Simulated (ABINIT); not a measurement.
# MoS2 (P6_3/mmc): making up for missing bands

Aim: few bands, with and without a completion of the sum over empty states, for MoS2 (P6_3/mmc).

Program: ABINIT 10.8.3. Level of theory: PBE and many-body steps on it, plane waves. Results are calculated unless marked as measured.

The database entry behind the starting cell differs from later determinations by our own check (about 0.3 % long), so it need not match the best structure at ambient conditions.

### Step 1. The starting structure

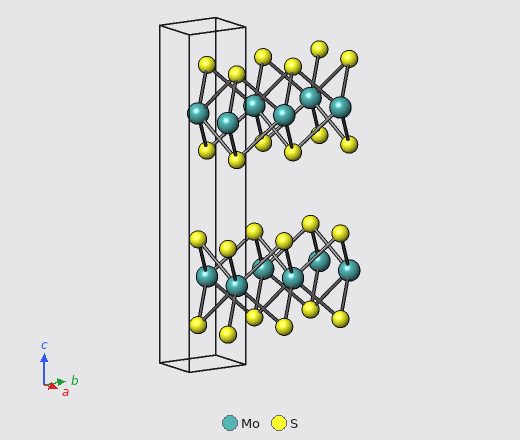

The cell as given, slightly off an axis (molybdenum teal, sulfur yellow). 2×3×1 cells are drawn.

The cell and positions come from the Crystallography Open Database and are kept as given unless a step says otherwise.

### Step 2. Screening, 6×6×1 mesh, 46 bands, screening to 152.4 eV

This step: ABINIT 10.8.3; RPA screening on PBE, plane waves, norm-conserving pseudopotentials.

The RPA dielectric matrix is built and inverted for each q.

run.abi

```
acell 3*1.0 Angstrom
rprim 
  3.169000000004 -0.000000000001 0.000000000000
  -1.584500000001 2.744434504597 0.000000000000
  0.000000000000 0.000000000000 12.324000000000
ntypat 2
znucl 42 16
natom 6
typat 1 1 2 2 2 2
xred 
  0.333333333333 0.666666666667 0.250000000000
  0.666666666667 0.333333333333 0.750000000000
  0.333333333333 0.666666666667 0.623000000000
  0.666666666667 0.333333333333 0.123000000000
  0.333333333333 0.666666666667 0.877000000000
  0.666666666667 0.333333333333 0.377000000000
pp_dirpath "pseudos"
pseudos "Mo.upf, S.upf"
ecut 36
ngkpt 6 6 1
nshiftk 1
shiftk 0 0 0
kptopt 1
chksymbreak 0
istwfk *1
occopt 1
irdwfk 1
optdriver 3
nband 46
ecuteps 5.6
inclvkb 2
awtr 1
symchi 1
indata_prefix "in"
outdata_prefix "out"
tmpdata_prefix "tmp"
```

The run is started by

```sh
$ OMP_NUM_THREADS=1 mpirun -n 8 abinit run.abi > log
```

Output:

```text
.Version 10.8.3 of ABINIT. v10.8.2 released Aug 2026.

 Symmetries : space group P6_3/m m c (#194); Bravais hP (primitive hexag.)
[... echo of the input left out ...]
== DATASET  1 ==================================================================
-   mpi_nproc: 8, omp_nthreads: 1 (-1 if OMP is not activated)

--- !DatasetInfo
iteration_state: {dtset: 1, }
dimensions: {natom: 6, nkpt: 7, mband: 46, nsppol: 1, nspinor: 1, nspden: 1, mpw: 7481, }
cutoff_energies: {ecut:  36.0, pawecutdg:  -1.0, }
electrons: {nelect:   5.20000000E+01, charge:   0.00000000E+00, occopt:   1.00000000E+00, tsmear:   1.00000000E-02, }

 SCREENING: Calculation of the susceptibility and dielectric matrices

 Based on a program developped by R.W. Godby, V. Olevano, G. Onida, and L. Reining.
 Incorporated in ABINIT by V. Olevano, G.-M. Rignanese, and M. Torrent.
.Using double precision arithmetic ; gwpc =  8

[... cell and pseudopotentials left out ...]
--------------------------------------------------------------------------------

 ==== K-mesh for the wavefunctions ====
 Number of points in the irreducible wedge :     7
[... list of points left out ...]
 Together with 24 symmetry operations and time-reversal symmetry
 yields    36 points in the full Brillouin Zone.

 ==== Q-mesh for the screening function ====
 Number of points in the irreducible wedge :     7
[... list of points left out ...]
 Together with 24 symmetry operations and time-reversal symmetry
 yields    36 points in the full Brillouin Zone.

 setmesh: FFT mesh size selected  =    20x   20x   90
          total number of points  =        36000

 vcoul_init : cutoff-mode = AUXILIARY_FUNCTION
 q-points for optical limit:   1
     1)      0.000010    0.000020    0.000030

- screening: taking advantage of time-reversal symmetry
- Maximum band index for partially occupied states nbvw = 26
- Remaining bands to be divided among processors   nbcw = 20
- Number of bands treated by each node ~2

 Number of electrons calculated from density =   52.0000; Expected =   52.0000
 average of density, n =  0.071892
 r_s =    1.4919
 omega_plasma =   25.8640 [eV]

 calculating chi0 at frequencies [eV] :
  1    0.000000E+00    0.000000E+00
  2    0.000000E+00    2.586399E+01

--------------------------------------------------------------------------------
  q-point number  1        q = ( 0.000000, 0.000000, 0.000000) [r.l.u.]
--------------------------------------------------------------------------------
[... chi0 elements left out ...]
 For q-point:  0.000010 0.000020 0.000030
  dielectric constant =  14.1351
  dielectric constant without local fields =  16.0598

  Average fulfillment of the sum rule on Im[epsilon] for q-point    1 :     48.28  [%]
[... wings left out ...]
  q-point number  2        q = ( 0.166667, 0.000000, 0.000000) [r.l.u.]
--------------------------------------------------------------------------------
[... chi0 elements left out ...]
  Average fulfillment of the sum rule on Im[epsilon] for q-point    2 :     51.81  [%]

 [... 5 further q-points ...]
```

The job ended after 16 s (8 MPI ranks of Arm Neoverse V2, shared host; peak memory 1.9 GiB; 2.1 min of CPU time).

This step gave:

```
ε∞ with local fields, on this mesh, along the program's q direction : 14.14
the same without local fields                                       : 16.06
plasma frequency                                                    : 25.86 eV
plane waves in the screening matrix                                 : 463
```

Local fields lower ε∞ by 12 %. On a Γ-centred mesh this coarse the value itself is usually too large, while a short band sum pulls it down.

### Step 3. 46 bands

The self-energy is evaluated for the states that the input lists, and the levels follow from it, in one-shot runs by the linearised quasiparticle equation.

This step: G0W0 on PBE, plane waves, norm-conserving pseudopotentials.

Changes to run.abi since step 2:

```diff
@@ -27,8 +27,19 @@
 irdwfk 1
-optdriver 3
+optdriver 4
 nband 46
+gwcalctyp 0
+ecutsigx 36
+symsigma 1
+nkptgw 3
+kptgw 
+  0.0000000000 0.0000000000 0.0000000000
+  0.1666666667 0.1666666667 0.0000000000
+  0.3333333333 0.3333333333 0.0000000000
+bdgw 
+  25 28
+  25 28
+  25 28
 ecuteps 5.6
-inclvkb 2
-awtr 1
-symchi 1
+irdscr 1
+ppmodel 1
 indata_prefix "in"
```

Output:

```text
.Version 10.8.3 of ABINIT. v10.8.2 released Aug 2026.

 Symmetries : space group P6_3/m m c (#194); Bravais hP (primitive hexag.)
[... echo of the input left out ...]
== DATASET  1 ==================================================================
-   mpi_nproc: 8, omp_nthreads: 1 (-1 if OMP is not activated)

--- !DatasetInfo
iteration_state: {dtset: 1, }
dimensions: {natom: 6, nkpt: 7, mband: 46, nsppol: 1, nspinor: 1, nspden: 1, mpw: 7481, }
cutoff_energies: {ecut:  36.0, pawecutdg:  -1.0, }
electrons: {nelect:   5.20000000E+01, charge:   0.00000000E+00, occopt:   1.00000000E+00, tsmear:   1.00000000E-02, }

 SIGMA: Calculation of the GW corrections

 Based on a program developped by R.W. Godby, V. Olevano, G. Onida, and L. Reining.
 Incorporated in ABINIT by V. Olevano, G.-M. Rignanese, and M. Torrent.
.Using double precision arithmetic ; gwpc =  8

[... cell and pseudopotentials left out ...]
--------------------------------------------------------------------------------

 ==== K-mesh for the wavefunctions ====
 Number of points in the irreducible wedge :     7
[... list of points left out ...]
 Together with 24 symmetry operations and time-reversal symmetry
 yields    36 points in the full Brillouin Zone.

 ==== Q-mesh for screening function ====
 Number of points in the irreducible wedge :     7
[... list of points left out ...]
 Together with 24 symmetry operations and time-reversal symmetry
 yields    36 points in the full Brillouin Zone.

 vcoul_init : cutoff-mode = AUXILIARY_FUNCTION
 q-points for optical limit:   1
     1)      0.000010    0.000020    0.000030
 setmesh: FFT mesh size selected  =    32x   32x  128
          total number of points  =       131072

 Number of electrons calculated from density =   52.0000; Expected =   52.0000
 average of density, n =  0.071892
 r_s =    1.4919
 omega_plasma =   25.8640 [eV]

 === KS Band Gaps ===
  >>>> For spin  1
   Minimum direct gap =   1.6539 [eV], located at k-point      :   0.3333  0.3333  0.0000
   Fundamental gap    =   0.8888 [eV], Top of valence bands at :   0.0000  0.0000  0.0000
                                       Bottom of conduction at :   0.1667  0.1667  0.0000
 SIGMA fundamental parameters:
 PLASMON POLE MODEL  1
 number of plane-waves for SigmaX                 7437
 number of plane-waves for SigmaC and W            463
 number of plane-waves for wavefunctions          7437
 number of bands                                    46
 number of independent spin polarizations            1
 number of spinorial components                      1
 number of k-points in IBZ                           7
 number of q-points in IBZ                           7
 number of symmetry operations                      24
 number of k-points in BZ                           36
 number of q-points in BZ                           36
 number of frequencies for dSigma/dE                 9
 frequency step for dSigma/dE [eV]                0.25
 number of omega for Sigma on real axis              0
 max omega for Sigma on real axis  [eV]           0.00
 zcut for avoiding poles [eV]                     0.10

 EPSILON^-1 parameters (SCR file):
 dimension of the eps^-1 matrix on file            463
 dimension of the eps^-1 matrix used               463
 number of plane-waves for wavefunctions          7437
 number of bands                                    46
 number of q-points in IBZ                           7
 number of frequencies                               2
 number of real frequencies                          1
 number of imag frequencies                          1

 matrix elements of self-energy operator (all in [eV])

 Perturbative Calculation

--- !SelfEnergy_ee
iteration_state: {dtset: 1, }
kpoint     : [   0.000,    0.000,    0.000, ]
spin       : 1
KS_gap     :    2.100
QP_gap     :    2.743
Delta_QP_KS:    0.644
data: !SigmaeeData |
     Band     E0 <VxcDFT>   SigX SigC(E0)      Z dSigC/dE  Sig(E)    E-E0       E
       25   7.290 -15.411 -16.658   2.470   0.771  -0.296 -14.467   0.944   8.234
       26   8.434 -16.391 -17.086   2.126   0.773  -0.293 -15.285   1.106   9.541
       27  10.534 -15.683 -11.194  -2.260   0.785  -0.274 -13.933   1.750  12.284
       28  10.534 -15.683 -11.194  -2.260   0.785  -0.274 -13.933   1.750  12.284

--- !SelfEnergy_ee
iteration_state: {dtset: 1, }
kpoint     : [   0.167,    0.167,    0.000, ]
spin       : 1
KS_gap     :    2.343
QP_gap     :    2.772
Delta_QP_KS:    0.429
data: !SigmaeeData |
     Band     E0 <VxcDFT>   SigX SigC(E0)      Z dSigC/dE  Sig(E)    E-E0       E
       25   6.952 -16.023 -17.484   2.787   0.770  -0.299 -15.002   1.021   7.973
       26   6.980 -16.154 -17.551   2.753   0.769  -0.301 -15.112   1.042   8.022
[...]
--- !SelfEnergy_ee
iteration_state: {dtset: 1, }
kpoint     : [   0.333,    0.333,    0.000, ]
spin       : 1
KS_gap     :    1.654
QP_gap     :    2.216
Delta_QP_KS:    0.562
data: !SigmaeeData |
     Band     E0 <VxcDFT>   SigX SigC(E0)      Z dSigC/dE  Sig(E)    E-E0       E
[...]
26   7.832 -16.516 -17.090   2.039   0.773  -0.294 -15.384   1.132   8.965
       27   9.486 -17.609 -13.378  -2.032   0.771  -0.297 -15.914   1.695  11.181
       28   9.486 -17.609 -13.378  -2.032   0.771  -0.297 -15.914   1.695  11.181

== END DATASET(S) ==============================================================
================================================================================

 -outvars: echo values of variables after computation  --------
           etotal      0.0000000000E+00
            nband          46
             nkpt           7
          spgroup         194
 [... the other variables as echoed above ...]

 Calculation completed.
```

Wall time 12 s (8 MPI ranks); peak memory 1.9 GiB; 97 s of CPU time.

This step gave:

| Item | Value |
| --- | --- |
| G0W0 gap on the points computed | 1.253 eV |
| starting gap on the mesh | 0.8887 eV |
| k of the valence top | 0, 0, 0 |
| k of the conduction bottom | 0.1667, 0.1667, 0 |
| Z at the valence top | 0.773 |
| Z at the conduction bottom | 0.784 |
| least direct G0W0 gap on the computed points | 2.216 eV |

The gap on the mesh goes from 0.89 eV to 1.25 eV, a correction of +0.36 eV.

### Step 4. Screening, 6×6×1 mesh, 46 bands, screening to 152.4 eV

This step: RPA screening on PBE, plane waves, norm-conserving pseudopotentials.

Changes to run.abi since step 3:

```diff
@@ -27,19 +27,10 @@
 irdwfk 1
-optdriver 4
+optdriver 3
 nband 46
-gwcalctyp 0
-ecutsigx 36
-symsigma 1
-nkptgw 3
-kptgw 
-  0.0000000000 0.0000000000 0.0000000000
-  0.1666666667 0.1666666667 0.0000000000
-  0.3333333333 0.3333333333 0.0000000000
-bdgw 
-  25 28
-  25 28
-  25 28
 ecuteps 5.6
-irdscr 1
-ppmodel 1
+inclvkb 2
+awtr 1
+symchi 1
+gwcomp 1
+gwencomp 3
 indata_prefix "in"
```

Output:

```text
.Version 10.8.3 of ABINIT. v10.8.2 released Aug 2026.

 Symmetries : space group P6_3/m m c (#194); Bravais hP (primitive hexag.)
[... echo of the input left out ...]
== DATASET  1 ==================================================================
-   mpi_nproc: 8, omp_nthreads: 1 (-1 if OMP is not activated)

--- !DatasetInfo
iteration_state: {dtset: 1, }
dimensions: {natom: 6, nkpt: 7, mband: 46, nsppol: 1, nspinor: 1, nspden: 1, mpw: 7481, }
cutoff_energies: {ecut:  36.0, pawecutdg:  -1.0, }
electrons: {nelect:   5.20000000E+01, charge:   0.00000000E+00, occopt:   1.00000000E+00, tsmear:   1.00000000E-02, }

 SCREENING: Calculation of the susceptibility and dielectric matrices

 Based on a program developped by R.W. Godby, V. Olevano, G. Onida, and L. Reining.
 Incorporated in ABINIT by V. Olevano, G.-M. Rignanese, and M. Torrent.
.Using double precision arithmetic ; gwpc =  8

[... cell and pseudopotentials left out ...]
--------------------------------------------------------------------------------

 ==== K-mesh for the wavefunctions ====
 Number of points in the irreducible wedge :     7
[... list of points left out ...]
 Together with 24 symmetry operations and time-reversal symmetry
 yields    36 points in the full Brillouin Zone.

 ==== Q-mesh for the screening function ====
 Number of points in the irreducible wedge :     7
[... list of points left out ...]
 Together with 24 symmetry operations and time-reversal symmetry
 yields    36 points in the full Brillouin Zone.

 setmesh: FFT mesh size selected  =    20x   20x   90
          total number of points  =        36000

 vcoul_init : cutoff-mode = AUXILIARY_FUNCTION
 q-points for optical limit:   1
     1)      0.000010    0.000020    0.000030

- screening: taking advantage of time-reversal symmetry
- Maximum band index for partially occupied states nbvw = 26
- Remaining bands to be divided among processors   nbcw = 20
- Number of bands treated by each node ~2

 Number of electrons calculated from density =   52.0000; Expected =   52.0000
 average of density, n =  0.071892
 r_s =    1.4919
 omega_plasma =   25.8640 [eV]

 calculating chi0 at frequencies [eV] :
  1    0.000000E+00    0.000000E+00
  2    0.000000E+00    2.586399E+01

--------------------------------------------------------------------------------
  q-point number  1        q = ( 0.000000, 0.000000, 0.000000) [r.l.u.]
--------------------------------------------------------------------------------
[... chi0 elements left out ...]
 For q-point:  0.000010 0.000020 0.000030
  dielectric constant =  14.1641
  dielectric constant without local fields =  16.0598

  Average fulfillment of the sum rule on Im[epsilon] for q-point    1 :    170.84  [%]
[... wings left out ...]
  q-point number  2        q = ( 0.166667, 0.000000, 0.000000) [r.l.u.]
--------------------------------------------------------------------------------
[... chi0 elements left out ...]
  Average fulfillment of the sum rule on Im[epsilon] for q-point    2 :    172.20  [%]

 [... 5 further q-points ...]
```

Run time: 31 s. Hardware: 8 MPI ranks; peak memory 2 GiB; 4.1 min of CPU time.

This step gave:

```yaml
eps_infinity_with_local_fields_on_this_mesh_along_the_program_s_q_direction: 14.16
the_same_without_local_fields: 16.06
plasma_frequency: 25.86 eV
plane_waves_in_the_screening_matrix: 463
```

### Step 5. 46 bands, completed

This step: G0W0 on PBE, plane waves, norm-conserving pseudopotentials.

Changes to run.abi since step 4:

```diff
@@ -27,8 +27,19 @@
 irdwfk 1
-optdriver 3
+optdriver 4
 nband 46
+gwcalctyp 0
+ecutsigx 36
+symsigma 1
+nkptgw 3
+kptgw 
+  0.0000000000 0.0000000000 0.0000000000
+  0.1666666667 0.1666666667 0.0000000000
+  0.3333333333 0.3333333333 0.0000000000
+bdgw 
+  25 28
+  25 28
+  25 28
 ecuteps 5.6
-inclvkb 2
-awtr 1
-symchi 1
+irdscr 1
+ppmodel 1
 gwcomp 1
```

Output:

```text
.Version 10.8.3 of ABINIT. v10.8.2 released Aug 2026.

 Symmetries : space group P6_3/m m c (#194); Bravais hP (primitive hexag.)
[... echo of the input left out ...]
== DATASET  1 ==================================================================
-   mpi_nproc: 8, omp_nthreads: 1 (-1 if OMP is not activated)

--- !DatasetInfo
iteration_state: {dtset: 1, }
dimensions: {natom: 6, nkpt: 7, mband: 46, nsppol: 1, nspinor: 1, nspden: 1, mpw: 7481, }
cutoff_energies: {ecut:  36.0, pawecutdg:  -1.0, }
electrons: {nelect:   5.20000000E+01, charge:   0.00000000E+00, occopt:   1.00000000E+00, tsmear:   1.00000000E-02, }

 SIGMA: Calculation of the GW corrections

 Based on a program developped by R.W. Godby, V. Olevano, G. Onida, and L. Reining.
 Incorporated in ABINIT by V. Olevano, G.-M. Rignanese, and M. Torrent.
.Using double precision arithmetic ; gwpc =  8

[... cell and pseudopotentials left out ...]
--------------------------------------------------------------------------------

 ==== K-mesh for the wavefunctions ====
 Number of points in the irreducible wedge :     7
[... list of points left out ...]
 Together with 24 symmetry operations and time-reversal symmetry
 yields    36 points in the full Brillouin Zone.

 ==== Q-mesh for screening function ====
 Number of points in the irreducible wedge :     7
[... list of points left out ...]
 Together with 24 symmetry operations and time-reversal symmetry
 yields    36 points in the full Brillouin Zone.

 vcoul_init : cutoff-mode = AUXILIARY_FUNCTION
 q-points for optical limit:   1
     1)      0.000010    0.000020    0.000030
 setmesh: FFT mesh size selected  =    32x   32x  128
          total number of points  =       131072

 Number of electrons calculated from density =   52.0000; Expected =   52.0000
[...]
number of plane-waves for wavefunctions          7437
 number of bands                                    46
 number of q-points in IBZ                           7
 number of frequencies                               2
 number of real frequencies                          1
 number of imag frequencies                          1

 matrix elements of self-energy operator (all in [eV])

 Perturbative Calculation

--- !SelfEnergy_ee
iteration_state: {dtset: 1, }
kpoint     : [   0.000,    0.000,    0.000, ]
spin       : 1
KS_gap     :    2.100
QP_gap     :    2.719
Delta_QP_KS:    0.620
data: !SigmaeeData |
     Band     E0 <VxcDFT>   SigX SigC(E0)      Z dSigC/dE  Sig(E)    E-E0       E
       25   7.290 -15.411 -16.658   1.690   0.789  -0.267 -15.061   0.350   7.640
       26   8.434 -16.391 -17.086   1.308   0.790  -0.266 -15.907   0.484   8.918
       27  10.534 -15.683 -11.194  -3.110   0.800  -0.250 -14.579   1.104  11.638
[...]
--- !SelfEnergy_ee
iteration_state: {dtset: 1, }
kpoint     : [   0.167,    0.167,    0.000, ]
spin       : 1
KS_gap     :    2.343
QP_gap     :    2.792
Delta_QP_KS:    0.449
data: !SigmaeeData |
     Band     E0 <VxcDFT>   SigX SigC(E0)      Z dSigC/dE  Sig(E)    E-E0       E
[...]
--- !SelfEnergy_ee
iteration_state: {dtset: 1, }
kpoint     : [   0.333,    0.333,    0.000, ]
spin       : 1
KS_gap     :    1.654
QP_gap     :    2.194
Delta_QP_KS:    0.540
data: !SigmaeeData |
     Band     E0 <VxcDFT>   SigX SigC(E0)      Z dSigC/dE  Sig(E)    E-E0       E
[...]
27   9.486 -17.609 -13.378  -2.907   0.787  -0.271 -16.567   1.042  10.528
       28   9.486 -17.609 -13.378  -2.907   0.787  -0.271 -16.567   1.042  10.528

== END DATASET(S) ==============================================================
================================================================================

 -outvars: echo values of variables after computation  --------
           etotal      0.0000000000E+00
            nband          46
             nkpt           7
          spgroup         194
 [... the other variables as echoed above ...]

 Calculation completed.
```

It took 13 s on 8 MPI ranks; peak memory 1.9 GiB; 1.7 min of CPU time.

Numbers from this step:

```yaml
g0w0_gap_on_the_points_computed: 1.279 eV
starting_gap_on_the_mesh: 0.8887 eV
k_of_the_valence_top: 0, 0, 0
k_of_the_conduction_bottom: 0.1667, 0.1667, 0
z_at_the_valence_top: 0.79
z_at_the_conduction_bottom: 0.8
least_direct_g0w0_gap_on_the_computed_points: 2.194 eV
```

Against G0W0 in ABINIT (6×6×1 mesh, 46 bands, screening to 152.4 eV, Godby-Needs plasmon pole), the gap moves by +0.026 eV.

(Continued in part 2 of 2.)

[Paths, hosts, dates, memory and timing lines, banners, echoed tables and standing remarks are left out of the program output.]

[Logs are printed without paths, hosts, clocks, repeated set-up lines and the standing remarks that a program may print on its own settings, such as how far it seeks lower states.]

[Runs of the session that timed out or met a known fault of the program may be left out.]

[Hosts, paths, dates, database ids (printed as entryN), source tags and the programs' standing remarks are cut or masked in the printed files.]

[G0W0 gaps are taken among the corrected bands and points alone; a level outside them can change the order at an edge.]

[Where the unnamed code stands beside ABINIT at settings called matched, ABINIT's density can come from a denser mesh and the files from another edition; pairs whose starting gaps differed by over 0.03 eV were left out, so agreement reads better than it is.]
